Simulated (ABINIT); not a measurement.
# The band structure of Ca₃BiN

Ca₃BiN (space group Pm3̄m, No. 221), with a = 4.888 Å. These bands were calculated in ABINIT with the LDA functional (a plane-wave cutoff of 980 eV). Dots are the computed points. Zero is the top of the valence band.

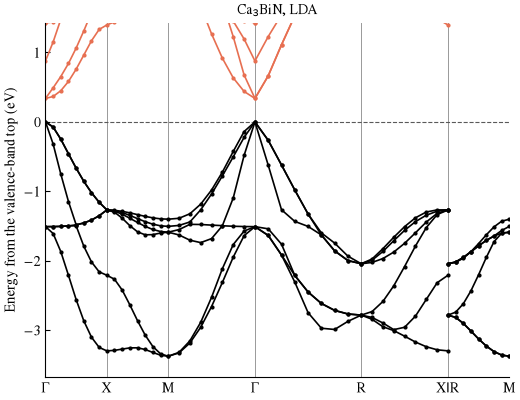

## Read from the plot

1. Where on the path does the valence band peak?
2. Where is the bottom of the conduction band?
3. Is the gap on this path direct, and how large is it?

## Answers

1. At Γ.
2. At Γ.
3. Direct, 0.34 eV.

No spin–orbit coupling is included, which for Bi changes the bands noticeably.

Measured cost of this study's runs, whether or not they are used above (ABINIT, LDA, Ca3BiN, 5 atoms, cutoff 36 Ha), all on 4 MPI ranks of Arm Neoverse V2, shared host:

| run | k-mesh | wall time |
| --- | --- | --- |
| SCF | 4×4×4 | 41 s |
| bands | – | 90 s |

Each time is that of one step. Some steps read the files of earlier runs, which need not all be listed here.
